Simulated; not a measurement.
## Li9S3N (Pm-3m):H_i (+1), local modes and isotope shifts

Which modes are local to H_i in Li9S3N (Pm-3m), and how do they shift with mass?

Main program and level: unnamed code; plane-wave PAW DFT, PBEsol; finite-displacement force constants among the atoms nearest to a defect, the others at rest.

## 1. The structure

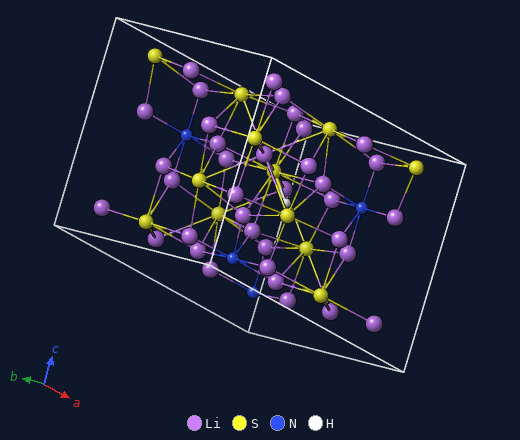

Start, viewed slightly off an axis; lithium purple, sulfur yellow, nitrogen blue, hydrogen white.

The cell holds 53 atoms: 36 Li, 12 S, 4 N and 1 H. Its edges and angles: a = 9.448 Å, b = 9.448 Å, c = 9.448 Å, α = 109.5°, β = 109.5°, γ = 109.5°. It derives from Li9S3N (space group Pm-3m). Nearest the centre at fractional (0.613, 0.613, 0.345): H53 at 1.15 Å, Li36 at 1.31 Å, S40 at 1.36 Å, Li8 at 2.23 Å, Li28 at 2.49 Å, Li4 at 2.63 Å, Li32 at 2.70 Å, N52 at 2.74 Å. The cell carries charge +1.

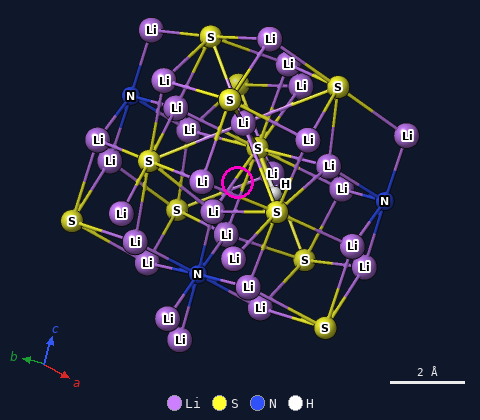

The atoms within 5 Å of the centre. A ring marks the centre wherever it is empty.

The cell's shortest repeat is 9.4 Å.

## 2. Vibrational modes, charge +1

Forces under small displacements give the force constants. A mode that lives on the defect needs only the atoms around it, at up to six displacements each.

The 6 atoms nearest to the defect's light atom are displaced in turn, the others stay at rest.

Input file phon.qp1/input.yaml:

```yaml
crystal:
  lattice:
    - [-5.45472802, 5.45472802, 5.45472802]
    - [5.45472802, -5.45472802, 5.45472802]
    - [5.45472802, 5.45472802, -5.45472802]
  atoms:
    - { symbol: Li, position: [-0.00420785714, 0.28271963919, 0.49775307321] }
    - { symbol: Li, position: [0.00152373534, 0.78335379217, 0.00438861088] }
    - { symbol: Li, position: [0.49927126989, 0.28418790781, 0.00059246271] }
    - { symbol: Li, position: [0.48095733154, 0.77853369315, 0.49148424744] }
    - { symbol: Li, position: [0.21164647388, 0.21687006685, 0.21554834925] }
    - { symbol: Li, position: [0.22044951389, 0.71690069585, 0.72333257253] }
    - { symbol: Li, position: [0.71397565156, 0.21525024651, 0.71706367692] }
    - { symbol: Li, position: [0.70862095566, 0.72306896112, 0.19905404944] }
    - { symbol: Li, position: [0.28102246331, 0.28273720464, 0.78298076264] }
    - { symbol: Li, position: [0.27502700939, 0.78334502401, 0.27787827403] }
    - { symbol: Li, position: [0.77964689593, 0.28419327898, 0.28094808052] }
    - { symbol: Li, position: [0.78310577829, 0.77852909655, 0.79362954831] }
    - { symbol: Li, position: [-0.0057562031, 0.21526024388, -0.00265299642] }
    - { symbol: Li, position: [0.02005834546, 0.72304952189, 0.51049195917] }
    - { symbol: Li, position: [0.49738063327, 0.2168721598, 0.50128886674] }
    - { symbol: Li, position: [0.48960985387, 0.71688701686, -0.00750314352] }
    - { symbol: Li, position: [0.21852828287, 0.00034354258, 0.00448410801] }
    - { symbol: Li, position: [0.21240592603, 0.49934958466, 0.49784685318] }
    - { symbol: Li, position: [0.71026496129, 0.00788702672, 0.4913792853] }
    - { symbol: Li, position: [0.71366271755, 0.49864030457, 0.00055069813] }
    - { symbol: Li, position: [0.01255362974, 0.00789705281, 0.79368494427] }
    - { symbol: Li, position: [-0.00585180689, 0.49863773505, 0.28102274925] }
    - { symbol: Li, position: [0.49191308805, 0.00035156495, 0.2778668419] }
    - { symbol: Li, position: [0.4975724269, 0.49935898517, 0.78299926365] }
    - { symbol: Li, position: [0.00539813181, 0.00856617817, 0.4992490631] }
    - { symbol: Li, position: [-0.00871697991, 0.49521223485, -3.765391e-05] }
    - { symbol: Li, position: [0.50207281562, 0.00565139614, -0.00036610452] }
    - { symbol: Li, position: [0.4879809549, 0.49118913627, 0.49924040901] }
    - { symbol: Li, position: [0.28170903913, 0.00116307721, 0.50118938194] }
    - { symbol: Li, position: [0.27284262755, 0.50018994197, -0.00760531277] }
    - { symbol: Li, position: [0.77954637334, 0.00053664501, -0.00260809642] }
    - { symbol: Li, position: [0.7848245932, 0.48764411078, 0.5106146971] }
    - { symbol: Li, position: [-0.00397823648, 0.00117363611, 0.21551671955] }
    - { symbol: Li, position: [0.00387726678, 0.50019659164, 0.72341208289] }
    - { symbol: Li, position: [0.49919398271, 0.00053952849, 0.71704009494] }
    - { symbol: Li, position: [0.47313381857, 0.48768678631, 0.19892107202] }
    - { symbol: S, position: [0.24669903677, 0.24990609715, 0.49926538209] }
    - { symbol: S, position: [0.24673035298, 0.7503966398, -0.00027144416] }
    - { symbol: S, position: [0.74670398202, 0.25013387857, -0.00053012748] }
    - { symbol: S, position: [0.74673115568, 0.75126883085, 0.50058400177] }
    - { symbol: S, position: [-0.00632228003, 0.24205515743, 0.7444356751] }
    - { symbol: S, position: [-0.00671827485, 0.75240945647, 0.25518418512] }
    - { symbol: S, position: [0.50015232247, 0.25937119063, 0.25527791451] }
    - { symbol: S, position: [0.49971064862, 0.74816471316, 0.74450620044] }
    - { symbol: S, position: [0.25246703948, 0.0012664084, 0.7542063101] }
    - { symbol: S, position: [0.24093351424, 0.49914462581, 0.24488998233] }
    - { symbol: S, position: [0.74309003386, 0.00126489108, 0.24483402393] }
    - { symbol: S, position: [0.75031248594, 0.49914149309, 0.75426449403] }
    - { symbol: "N", position: [-0.0023834343, -0.00107036859, -0.00086238246] }
    - { symbol: "N", position: [-0.00182262045, 0.50153326514, 0.50240668065] }
    - { symbol: "N", position: [0.49585112891, -0.00107341805, 0.49736229153] }
    - { symbol: "N", position: [0.49518303098, 0.50154307947, -0.00058209054] }
    - { symbol: H, position: [0.74637727461, 0.62444720428, 0.37417599653] }
  host:
    repeats: [1, 1, 1]
    atoms:
      - { symbol: Li, position: [0.0, 0.28303726, 0.5] }
      - { symbol: Li, position: [0.0, 0.78303726, 0.0] }
      # ... 50 more atoms of the perfect host
total_charge: 1
basis:
  ecutwfc: 420
  xc_grid: 2
hamiltonian:
  xc: pbesol
kpoints:
  mp_grid: { grid: [1, 1, 1] }
scf:
  occupations: { method: fermi_dirac, width: 0.01 }
  max_iter: 100
output: {}
checkpoint:
  read: "../qp1.relax_smeared.run"
  write: "../phon.qp1.run"
  compress: false
  write_wavefunctions: false
  write_every: 100000
phonons:
  supercell: [1, 1, 1]
  displaced_sites: [7, 13, 31, 35, 39, 52]
```

Run with:

```sh
dft run input.yaml --threads 4 --pin off --max-ram 7536MiB --backend cpu --events-out ev --progress --plain --runs-dir out
```

Numbers of over 12 decimals in the logs are rounded to 6 here.

The log of the run:

```text
[... repeated set-up lines and file paths are left out, and long positions are rounded to six places ...]
Engine: dft, x86_64-unknown-linux-gnu
Pseudopotentials: kind: paw
Pseudopotential: Li, paw, valence charge 3, recommended cutoff 420 eV (normal), Li.paw
Pseudopotential: S, paw, valence charge 6, recommended cutoff 420 eV (normal), S.paw
Pseudopotential: N, paw, valence charge 5, recommended cutoff 420 eV (normal), N.paw
Pseudopotential: H, paw, valence charge 1, recommended cutoff 420 eV (normal), H.paw
Functional definition: PBEsol
  exchange = pbesol_x
  correlation = pbesol_c
Crystal: 53 atoms, lattice volume = 649.201 Å³
Basis set: ecut = 420 eV, 12695 PW (Γ), exchange–correlation on 128×128×128 points (8 copies of the dense FFT grid, shifted against one another)
Bands: 153, of which v1, the nominal top of the filled ones, is band 100 counted from 1 (99 counted from 0)
Symmetry: 1 space group operations
k-points: 1
Non-local potential: Li, projectors of the file, l = 0: 3, l = 1: 2, l = 2: 1
Non-local potential: S, projectors of the file, l = 0: 2, l = 1: 2, l = 2: 2
Non-local potential: N, projectors of the file, l = 0: 2, l = 1: 2, l = 2: 1
Non-local potential: H, projectors of the file, l = 0: 2, l = 1: 1
PAW form: soft (Blöchl's): semilocal exchange-correlation on the pseudo side does not see the compensation charge
PAW frozen core: S, regenerated for the run's functional, and the local potential with it (the file was generated under x = pbe(κ = 0.804, μ = 0.219515), c = pbe(β = 0.066725))
PAW frozen core: N, regenerated for the run's functional, and the local potential with it (the file was generated under x = pbe(κ = 0.804, μ = 0.219515), c = pbe(β = 0.066725))
PAW one-centre angular grid: Li, 110 points (default); XC on 64 Gauss nodes
PAW one-centre angular grid: S, 110 points (default); XC on 64 Gauss nodes
PAW one-centre angular grid: N, 110 points (default); XC on 64 Gauss nodes
PAW one-centre angular grid: H, 110 points (default); XC on 64 Gauss nodes
Initial density: read from a saved state, or passed on in memory by an earlier SCF of this step, an earlier step, the calling program or the single point that the run made first
Stability of the state it starts from, as read at its close in the unpolarized treatment: not read negative (Ritz values of 1 − χ₀K, real part plus size of imaginary part, from 1.1 to 1.3, by its mixing steps under no symmetry)
Initial wavefunctions: those read from a saved state, or passed on in memory by an earlier step or the calling program
Functional: x = pbesol(κ = 0.804, μ = 0.123457), c = pbesol(β = 0.046)
iter 1 solved again at ethr=1.00e-12 eV; its pass at ethr=3.10e-3 eV (dr2=2.00e-10 eV) is discarded
SCF iter   1: F=—  HF=-19514.018801 eV  |F-HF|=—  |Δ(HF+E_count)|=         —  Δρ=1.36e-7  dr2=1.67e-10  ethr=1.00e-12  ⟨swp⟩=2.0  Hψ=525  notcnv=0
preconditioner: auto → Resta (q_TF=auto, 2.242 Å⁻¹)  ε∞=3.5  [insulator: Δε(μ)=1.820 eV  Ē_g=10.446 eV  σ=0.010 eV  W_gap=1.00  n_scr=134 (ndim 8)  ℏωp=16.5 eV  f_vac=0.000  D(μ)=0.00/eV (n_scr^D=0)  ε∞_Penn≈3.5]
SCF iter   2: F=-19514.018801 eV  HF=-19514.018801 eV  |F-HF|=3.64e-12  |Δ(HF+E_count)|=  3.64e-12  Δρ=7.24e-8  dr2=5.50e-11  ethr=1.00e-12  ⟨swp⟩=2.0  Hψ=410  notcnv=0
SCF 1 converged in 2 iterations: F = -19514.018801 eV  dr2 = 5.50e-11
[...]
SCF 2 converged in 7 iterations: F = -19514.018789 eV  dr2 = 5.20e-13
[...]
SCF 3 converged in 9 iterations: F = -19514.018787 eV  dr2 = 2.27e-15
[...]
SCF 4 converged in 7 iterations: F = -19514.018788 eV  dr2 = 6.71e-13
[...]
SCF 5 converged in 9 iterations: F = -19514.018785 eV  dr2 = 2.39e-15
[...]
SCF 6 converged in 7 iterations: F = -19514.018791 eV  dr2 = 5.77e-13
[...]
SCF 7 converged in 9 iterations: F = -19514.018788 eV  dr2 = 1.73e-15
[...]
SCF 8 converged in 7 iterations: F = -19514.018788 eV  dr2 = 5.03e-13
[...]
SCF 9 converged in 9 iterations: F = -19514.018788 eV  dr2 = 1.75e-15
[...]
SCF 10 converged in 7 iterations: F = -19514.018785 eV  dr2 = 5.53e-13
[...]
SCF 11 converged in 9 iterations: F = -19514.018788 eV  dr2 = 1.99e-15
[...]
SCF 12 converged in 7 iterations: F = -19514.018788 eV  dr2 = 6.34e-13
[...]
SCF 13 converged in 9 iterations: F = -19514.018790 eV  dr2 = 1.71e-15
[...]
SCF 14 converged in 7 iterations: F = -19514.018789 eV  dr2 = 4.80e-13
[...]
SCF 33 converged in 9 iterations: F = -19514.018787 eV  dr2 = 2.22e-15
[...]
SCF 34 converged in 7 iterations: F = -19514.018786 eV  dr2 = 6.48e-13
[...]
SCF 35 converged in 9 iterations: F = -19514.018787 eV  dr2 = 2.21e-15
[...]
SCF 36 converged in 7 iterations: F = -19514.018788 eV  dr2 = 6.38e-13
[...]
SCF 37 converged in 9 iterations: F = -19514.018790 eV  dr2 = 1.67e-15
SCF converged after 2 iterations
Free energy (F): -19514.018801 eV
Harris-Foulkes:  -19514.018801 eV  (|F-HF|=3.64e-12)
Internal energy: -19514.018801 eV  (E = F + TS)
E sigma→0 (E₀):  -19514.018801 eV
Fermi energy:    4.700400 eV
--- Per-component energies (eV) ---
  E_band       = -2969.173812
  E_kinetic    = 2636.466992
  E_local      = -6374.489358  (includes V_loc(G=0)·N_el)
  E_nonlocal   = -667.503267
  E_hartree    = 1940.030642
  E_xc         = -1802.556513
  E_vxc        = -1886.847686  (∫ρ·V_xc dr)
  E_paw        = -8205.804950  (= ΣΔE_a)
  E_vpaw       = -556.861727  (= ΣTr[D̂ρ^β])
  E_aug_tail   = -0.000027  (compensation charges beyond the density's cutoff)
  E_ewald      = -7041.018107
  E_core_change = 0.855787  (= ΣΔE_core)
  E_smearing   = -0.000000  (= −TS)
  E_closure    = -0.000000  (closes the sum)
  E_deformation_potential = 14.091190  (in the stress; not in F)
  Σ components = -19514.018801   (vs F -19514.018801, Δ=0.00e0)
--- Forces (eV/Å), atoms counted from 1 ---
  atom   1  Li     0.00023744    -0.00009029     0.00003130
  atom   2  Li    -0.00008979     0.00054845    -0.00013709
  [... 1 atom left out ...]
  atom   4  Li    -0.00042425     0.00014566     0.00004669
  [... 3 atoms left out ...]
  atom   8  Li     0.00023363    -0.00041306     0.00034407
  [... 19 atoms left out ...]
  atom  28  Li    -0.00052558     0.00015581     0.00013830
  [... 3 atoms left out ...]
  atom  32  Li     0.00035941    -0.00012786    -0.00041610
  [... 3 atoms left out ...]
  atom  36  Li     0.00006473    -0.00046903    -0.00043766
  [... 3 atoms left out ...]
  atom  40  S     -0.00035609     0.00026632    -0.00029707
  [... 2 atoms left out ...]
  atom  43  S      0.00010509    -0.00020957     0.00091783
  [... 2 atoms left out ...]
  atom  46  S     -0.00053911     0.00015347     0.00013031
  [... 5 atoms left out ...]
  atom  52  N     -0.00058117    -0.00024017     0.00027159
  atom  53  H      0.00129234    -0.00009625     0.00084472
  max |Σ_I F_I| component: 8.13e-7 eV/Å
--- Band table (eV) ---
  k-point 0: bands = ["-41.4572", "-41.4567", "-41.4035", "-41.4034", [... 145 left out ...] "11.3233", "11.4067", "11.4185", "11.4259"]
--- Phonons: 36 displaced members + reference (amplitude 0.0025 Å, Σ member SCF iterations 283) ---
  symmetry images taken by strict's conditions (phonons.symmetry_images: auto; settled by no image being taken that strict refuses)
  force constants formed among 6 of 53 sites (Li 7, Li 13, Li 31, Li 35, S 39, H 52); the other 47 at rest. The modes move the named sites alone.
  the frequencies, the zero-point energy and the sums are of the block with the acoustic sum rule laid on its rows. Row sums over every site: 1.3e-4 eV/Å² at the most
  transpose residual: 2.8e-5 eV/Å²
  largest component of a force at the reference: 1.3e-3 eV/Å on a named site, 1.3e-3 eV/Å on a site at rest
  frequencies among the named sites at Γ of the cell (cm⁻¹): 147.23 151.12 176.22 229.46 254.83 270.93 356.02 377.64 397.39 408.20 424.36 424.78 442.45 464.93 479.67 544.63 579.66 2322.33
  unstable modes among the named sites: 0
  frequencies as built, with no sum rule (cm⁻¹): 147.22 151.12 176.22 229.46 254.83 270.94 356.03 377.64 397.39 408.20 424.36 424.78 442.45 464.94 479.67 544.64 579.67 2322.33
  zero-point energy: 0.523948 eV/cell   skipped modes (ω ≤ 0): 0
  not written: the harmonic force-constant file, the file of eigenvectors (these modes' are written with the force constants), the density of states and the dispersion, which are of every site
```

Run time: 29 s. Hardware: 4 threads of AMD EPYC 9R45, shared host; peak memory 0.88 GiB.

Frequencies (cm⁻¹): 147, 151, 176, 229, 255, 271, 356, 378, 397, 408, 424, 425, 442, 465, 480, 545, 580, 2322.

The highest modes, neighbours within 0.3 cm⁻¹ together, with the atoms that hold the largest share of the mass-weighted motion:

```tsv
mode (cm⁻¹)	modes	mostly on	share
2322	1	H53	0.97
580	1	H53	0.65
545	1	H53	0.63
480	1	4 Li atoms	1.00
465	1	4 Li atoms	0.96
442	1	4 Li atoms	1.00
425	1	4 Li atoms	1.00
424	1	4 Li atoms	1.00
408	1	4 Li atoms	1.00
397	1	4 Li atoms	0.92
378	1	4 Li atoms	1.00
356	1	4 Li atoms	0.77
```

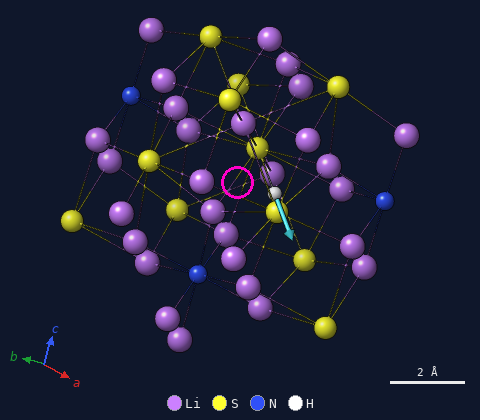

Displacements in the mode at 2322 cm⁻¹; arrows are exaggerated. A ring marks the centre wherever it is empty.

The same force constants with one atom's mass changed (harmonic; one of equivalent atoms and modes; a selection: the three modes with most weight on each atom were tried, and rows pass where the shift fits the atom's share). 0.113 u is the muon, whose zero-point motion makes the harmonic value poor.

```tsv
atom	mass (u)	new mass (u)	mode (cm⁻¹)	with the new mass (cm⁻¹)	old over new
H53	1.008	0.113	2322	6827	0.340
H53	1.008	2.014	2322	1669	1.392
H53	1.008	2.014	580	499	1.162
H53	1.008	2.014	545	467	1.167
H53	1.008	3.016	2322	1384	1.678
Li32	6.940	6.015	425	436	0.974
Li32	6.940	6.015	255	259	0.984
S40	32.060	33.968	176	171	1.028
S40	32.060	33.968	151	147	1.028
S40	32.060	33.968	147	143	1.028
```

## 3. Results

- atoms displaced: 6
- highest modes: 2322, 580, 545, 480 cm⁻¹
- highest mode lies on: H53, share 0.97

In words: The highest mode among the displaced atoms lies at 2322 cm⁻¹, with a share of 0.97 on H53. More than 3 % above the host's highest zone-centre mode (586 cm⁻¹, from a linear-response run of the host's unit cell, which may be at another functional or a lower cutoff, so it is good to some per cent) lie 2322 cm⁻¹ (H53). A mode above the host's spectrum can't spread into the crystal, and holding atoms can only lower the highest mode, so that one is local unless the host has higher modes off the zone centre. In the relaxed cell the nearest neighbours of H53 are S40 at 1.38 Å, Li32 at 2.14 Å and Li36 at 2.14 Å. Deuterium moves the 2322 cm⁻¹ mode to 1669 cm⁻¹, a ratio of 1.392 against √2 = 1.414 for a hydrogen on a fixed wall. These values are harmonic: anharmonicity lowers a free stretch of hydrogen by some per cent, and for hydrogen in a short hydrogen bond or a bridge it is much larger. Limits: harmonic modes at zero temperature, the far atoms held, one cell of 53 atoms sampled at the zone centre, and PBEsol's own bond lengths, which move frequencies by a few per cent.

[Logs are printed without paths, hosts, clocks, repeated set-up lines and the standing remarks that a program may print on its own settings, such as how far it seeks lower states.]

[Hosts, paths, dates, database ids (printed as entryN), source tags and the programs' standing remarks are cut or masked in the printed files.]

[For some hosts the program warned that the k-mesh of the response run may be too coarse for force constants and the static dielectric constant; such warnings are not shown here.]
